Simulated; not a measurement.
# Formation energy of Sr_Al in Al₂O₃

Sr on an Al site (Sr_Al) in Al₂O₃ (R3̄c), in a supercell of 80 atoms, by PBEsol. Formation energies are given with chemical potentials of the pure elements. For Al that is the Al-rich limit. Other conditions shift all charge states alike, by an amount that depends on the compounds of Sr too. The solid line is the lowest formation energy, dotted lines continue each charge state, and the slope is the charge.

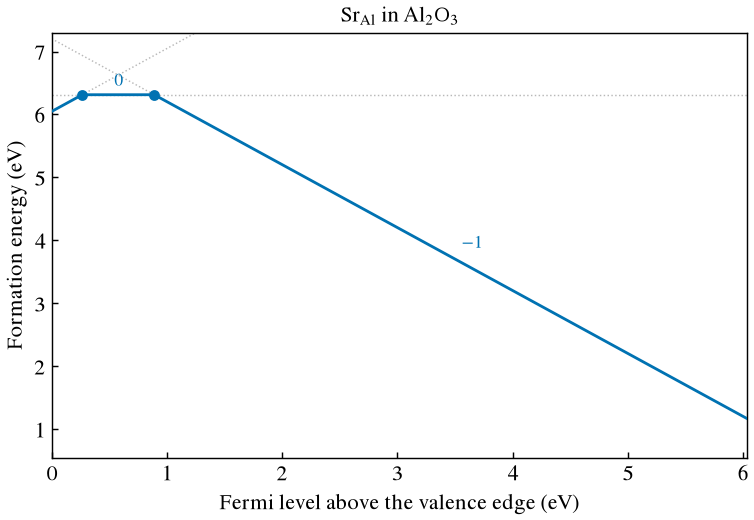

## Exercises

1. Which charge state is the lowest with the Fermi level 3.6 eV above the valence edge, and what does the defect cost there?
2. Where is the level ε(+1/0)?
3. Does it act as a donor or an acceptor when the Fermi level is in the middle of the gap?

## Answers

1. −1, at 3.60 eV.
2. 0.27 eV above the valence edge, which is 5.77 eV below the conduction edge.
3. As an acceptor: it is negatively charged.

Charge states from +1 to −1 were run. The corrections for finite cell size reach 0.40 eV. The gap of 6.04 eV is that of PBEsol, which is as a rule too small; with a hybrid functional levels can move by an eV or more too. The chemical potential of Sr is that of the pure element; where a compound with the host's elements holds it more firmly, the true limit is lower, which raises all these energies alike and leaves the levels alone.

Values given without a source come from calculations.

Wall times in the study that this comes from, which may hold more runs than are used here, all on 4 threads of Arm Neoverse V1, shared host:

| run | level | formula | atoms | charge | k-mesh | cutoff | runs | wall time |
| --- | --- | --- | --- | --- | --- | --- | --- | --- |
| relaxation of atoms | PBEsol | SrAl31O48 | 80 | -1 | 1×1×1 | 420 eV | 1 | 60 s |
| relaxation of atoms | PBEsol, spin-polarised | SrAl31O48 | 80 | 0 | 1×1×1 | 420 eV | 1 | 7.8 min |
| relaxation of atoms | PBEsol | SrAl31O48 | 80 | +1 | 1×1×1 | 420 eV | 1 | 2.3 min |
| relaxation of atoms | PBEsol, spin-polarised | SrAl31O48 | 80 | +1 | 1×1×1 | 420 eV | 1 | 4.9 min |
| relaxation of atoms and bands | PBEsol | Al2O3 | 10 | 0 | 2×2×2 | 420 eV | 1 | 5 s |
| SCF, from a saved state | PBEsol | SrAl31O48 | 80 | -1 | 2×2×2 | 420 eV | 1 | 79 s |
| SCF, from a saved state | PBEsol, spin-polarised | SrAl31O48 | 80 | 0 | 2×2×2 | 420 eV | 3 | 2.6 to 3.1 min each |
| SCF and fields at the nuclei, from a saved state | PBEsol, spin-polarised | SrAl31O48 | 80 | 0 | 2×2×2 | 420 eV | 1 | 3.2 min |
| SCF, from a saved state | PBEsol | SrAl31O48 | 80 | +1 | 2×2×2 | 420 eV | 1 | 73 s |
| SCF and fields at the nuclei, from a saved state | PBEsol, spin-polarised | SrAl31O48 | 80 | +1 | 2×2×2 | 420 eV | 1 | 2.5 min |
| SCF and bands | PBEsol | Al2O3 | 10 | 0 | 4×4×4 | 420 eV | 1 | 2.9 s |
| place-levels (post-processing) | PBEsol | SrAl31O48 | 80 | 0 | – | – | 1 | 0.51 s |

Each time is that of one step. Some steps read the files of earlier runs, which need not all be listed here.
